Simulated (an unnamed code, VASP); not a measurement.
# CaHCl: VASP beside the unnamed code, part 3 of 3

One calculation is typed for both programs; each brings its own data sets and cutoff. How far apart do they land?  The structure shown is the end of the VASP relaxation below.

VASP 6.6.1 and the unnamed code.

So far: The structure; VASP: relaxation, LDA; the unnamed code: single point, LDA; Differences; VASP: band structure, LDA.

## (5) VASP: band structure, LDA (continued)

Level of this step: LDA; plane waves and PAW (Cl, Ca_pv, H) (VASP).

Numbers of over 12 decimals in the logs are rounded to 6 here.

Parts of OUTCAR (step 5):

```text
  Total       -9.5256394     -9.5256394     -1.8958098      0.0000000      0.0000000      0.0000000
  in kB      -31.2727894    -31.2727894     -6.2239664      0.0000000      0.0000000      0.0000000
  external PRESSURE =     -22.9231817 kB  Pullay stress =       0.0000000 kB

 POSITION                                       TOTAL-FORCE (eV/Angst)
 -----------------------------------------------------------------------------------
      1.92550      0.00000     25.13180         0.000000     -0.000000     -0.022187
      0.00000      1.92550     20.60710        -0.000000     -0.000000     -0.009819
      1.92550      0.00000     18.69131        -0.000000     -0.000000      0.003035
      0.00000      1.92550     14.21590         0.000000      0.000000     -0.003035
      1.92550      0.00000     12.30011         0.000000      0.000000      0.009819
      0.00000      1.92550      7.77541         0.000000      0.000000      0.022187
      0.00000      1.92550     24.07437         0.000000     -0.000000     -0.017345
      1.92550      0.00000     21.58368         0.000000      0.000000      0.009275
      0.00000      1.92550     17.71545         0.000000      0.000000     -0.008717
      1.92550      0.00000     15.19176         0.000000      0.000000      0.008717
      0.00000      1.92550     11.32353        -0.000000     -0.000000     -0.009275
      1.92550      0.00000      8.83284         0.000000      0.000000      0.017345
      1.92550      1.92550     22.83315         0.000000      0.000000      0.000583
      0.00000      0.00000     22.83315         0.000000      0.000000      0.000583
[...]
-----------------------------------------------------------------------------------
    total drift:                                0.000000      0.000000     -0.000000

  FREE ENERGIE OF THE ION-ELECTRON SYSTEM (eV)
  ---------------------------------------------------
  free  energy   TOTEN  =       -76.3903716204 eV

  energy  without entropy=      -76.3903716204  energy(sigma->0) =      -76.39037162

[... 1 part as in an earlier step ...]

[... 2 further parts left out ...]
[key lines of the parts left out:]
E-fermi :  -1.2559
```

## (6) the unnamed code: band structure, LDA

The same cell, functional (in two slightly different forms), mesh and smearing now go to the unnamed code, which takes its cutoff from its data sets.

input.yaml

```yaml
crystal:
  lattice:
    - [3.851, 0.0, 0.0]
    - [0.0, 3.851, 0.0]
    - [0.0, 0.0, 32.90721]
  atoms:
    - { symbol: Cl, position: [0.5, 0.0, 0.7637170031] }
    - { symbol: Cl, position: [0.0, 0.5, 0.6262184194] }
    - { symbol: Cl, position: [0.5, 0.0, 0.568000336] }
    - { symbol: Cl, position: [0.0, 0.5, 0.431999664] }
    - { symbol: Cl, position: [0.5, 0.0, 0.3737815806] }
    - { symbol: Cl, position: [0.0, 0.5, 0.2362829969] }
    - { symbol: Ca, position: [0.0, 0.5, 0.7315833695] }
    - { symbol: Ca, position: [0.5, 0.0, 0.6558952479] }
    - { symbol: Ca, position: [0.0, 0.5, 0.5383454022] }
    - { symbol: Ca, position: [0.5, 0.0, 0.4616545978] }
    - { symbol: Ca, position: [0.0, 0.5, 0.3441047521] }
    - { symbol: Ca, position: [0.5, 0.0, 0.2684166305] }
    - { symbol: H, position: [0.5, 0.5, 0.6938646918] }
    - { symbol: H, position: [0.0, 0.0, 0.6938646918] }
    - { symbol: H, position: [0.5, 0.5, 0.5] }
    - { symbol: H, position: [0.0, 0.0, 0.5] }
    - { symbol: H, position: [0.5, 0.5, 0.3061353082] }
    - { symbol: H, position: [0.0, 0.0, 0.3061353082] }
hamiltonian:
  xc: lda
  pseudopotentials: { kind: paw }
kpoints:
  mp_grid: { grid: [6, 6, 1] }
  band_path:
    path:
      - [0.5, 0.5, 0.0]
      - [0.46154, 0.46154, 0.0]
      - [0.42308, 0.42308, 0.0]
      - [0.34615, 0.34615, 0.0]
      - [0.30769, 0.30769, 0.0]
      - [0.23077, 0.23077, 0.0]
      - [0.19231, 0.19231, 0.0]
      - [0.15385, 0.15385, 0.0]
      - [0.07692, 0.07692, 0.0]
      - [0.03846, 0.03846, 0.0]
      - [0.0, 0.0, 0.0]
      - [0.0, 0.03846, 0.0]
      - [0.0, 0.07692, 0.0]
      - [0.0, 0.15385, 0.0]
      - [0.0, 0.19231, 0.0]
      - [0.0, 0.26923, 0.0]
      - [0.0, 0.30769, 0.0]
      - [0.0, 0.38462, 0.0]
      - [0.0, 0.42308, 0.0]
      - [0.0, 0.46154, 0.0]
      - [0.0, 0.5, 0.0]
      - [0.03846, 0.5, 0.0]
      - [0.11538, 0.5, 0.0]
      - [0.15385, 0.5, 0.0]
      - [0.19231, 0.5, 0.0]
      - [0.26923, 0.5, 0.0]
      - [0.30769, 0.5, 0.0]
      - [0.38462, 0.5, 0.0]
      - [0.42308, 0.5, 0.0]
      - [0.5, 0.5, 0.0]
    npoints: 1
scf:
  occupations: { method: gaussian, width: 0.05 }
  n_extra_bands: 15
efield:
  axis: 3
  dipole_correction: true
  ramp_width: 0.04
output:
  forces: true
  eigenvalues: true
  write_density: true
  write_potential: true
  elf: true
  volumetric_format: npy
```

The run is started by

```sh
$ dft run input.yaml --threads 8 --pin off --max-ram 18432MiB --backend cpu --events-out ev --progress --plain --runs-dir out
```

The log of the run:

```text
[...]
Crystal: 18 atoms, lattice volume = 488.021 Å³
Basis set: ecut = 420 eV, 9613 PW (Γ)
Bands: 69, of which v1, the nominal top of the filled ones, is band 54 counted from 1 (53 counted from 0)
Symmetry: 8 space group operations
k-points: 10 of 36
[...]
k-point 0: bands = [... 50 lower, 0.1597, 0.1813, 0.1911, 0.2372, 4.0130, 4.2650, 4.4659, 4.9377, ... 11 higher]
  k-point 1: bands = [... 50 lower, 0.0861, 0.2160, 0.2606, 0.3030, 4.4962, 4.6622, 4.8095, 4.9147, ... 11 higher]
  k-point 2: bands = [... 50 lower, 0.0341, 0.1273, 0.2138, 0.2400, 4.9600, 5.0536, 5.2344, 5.2485, ... 11 higher]
  k-point 9: bands = [... 50 lower, -0.4057, -0.4057, -0.2571, -0.2571, 4.7690, 4.7690, 5.1491, 5.1492, ... 11 higher]
[key lines of the parts left out:]
SCF converged after 7 iterations
Free energy (F): -17022.073666 eV
Fermi energy:    2.158447 eV
Dipole field:    D = -0.000002 V/Å  (p = -0.000007 e·Å, saw-weighted, corrected)
Work function:   Φ+ = 4.8251 eV   Φ− = 4.8252 eV
```

The job ended after 16 s (8 threads of Arm Neoverse V2, shared host; peak memory 2 GiB; 2.1 min of CPU time).

## (7) Side by side

Both answers:

```tsv
quantity	unnamed code	VASP	difference
gap over the path points (eV)	3.706	3.710	-0.004
```

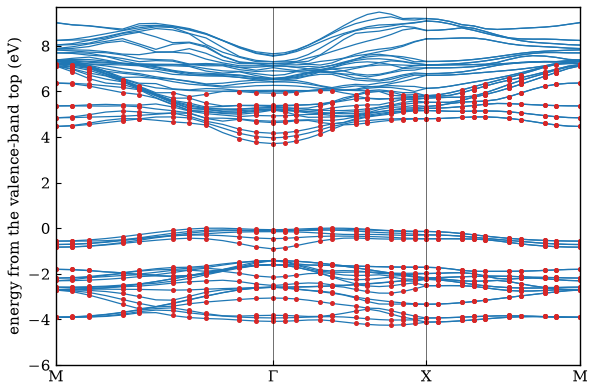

Bands from VASP (lines) and levels from the unnamed code (dots). Dots without a line are higher empty bands that the VASP plot leaves out.

Levels at points of the path, from each program's valence-band top (eV; 4 filled, then empty):

```tsv
k (reciprocal lattice)	unnamed code	VASP
0.500 0.500 0.000	-0.71 -0.71 -0.56 -0.56 4.46 4.46 4.84	-0.72 -0.72 -0.57 -0.57 4.46 4.46 4.84
0.462 0.462 0.000	-0.70 -0.70 -0.56 -0.55 4.49 4.50 4.85	-0.71 -0.71 -0.57 -0.56 4.49 4.50 4.85
0.423 0.423 0.000	-0.67 -0.66 -0.56 -0.51 4.55 4.61 4.87	-0.68 -0.67 -0.57 -0.52 4.55 4.61 4.87
0.346 0.346 0.000	-0.54 -0.52 -0.51 -0.37 4.71 4.81 4.91	-0.55 -0.52 -0.51 -0.38 4.71 4.80 4.91
0.308 0.308 0.000	-0.46 -0.45 -0.42 -0.28 4.80 4.80 4.95	-0.46 -0.45 -0.43 -0.28 4.79 4.79 4.95
0.231 0.231 0.000	-0.33 -0.31 -0.23 -0.10 4.66 4.88 5.05	-0.33 -0.31 -0.23 -0.10 4.66 4.88 5.05
0.192 0.192 0.000	-0.28 -0.21 -0.15 -0.04 4.61 4.84 4.90	-0.29 -0.22 -0.15 -0.04 4.61 4.83 4.91
0.154 0.154 0.000	-0.24 -0.15 -0.10 -0.01 4.52 4.62 4.68	-0.24 -0.15 -0.10 -0.01 4.53 4.62 4.69
0.077 0.077 0.000	-0.16 -0.11 -0.09 -0.03 3.93 4.15 4.34	-0.17 -0.11 -0.08 -0.03 3.93 4.16 4.34
0.038 0.038 0.000	-0.15 -0.12 -0.11 -0.06 3.76 4.01 4.20	-0.16 -0.12 -0.10 -0.06 3.77 4.01 4.21
```

At this near-relaxed geometry the largest component of a force difference is 11 meV/Å. Among the levels compared (up to four filled and three empty ones at each point), filled levels agree within 8 meV and empty ones within 7 meV.

## (8) What came out

| Property | Result |
| --- | --- |
| difference in gap on the k mesh (single point, LDA) | -0.0013 eV |
| difference in gap over the path points (band structure, LDA) | -0.0041 eV |

In words: The difference in gap over the path points is -0.0041 eV (band structure, LDA), within the 0.08 eV picked in this series as the mark of a large difference. Differences of this kind measure data sets and numerical settings, not the functional's error against experiment.

[Lines on the potential files, build, host, timing and source positions are cut from VASP's logs without a mark.]

[Logs are printed without paths, hosts, clocks, repeated set-up lines and the standing remarks that a program may print on its own settings, such as how far it seeks lower states.]

[Hosts, paths, dates, database ids (printed as entryN), source tags and the programs' standing remarks are cut or masked in the printed files.]
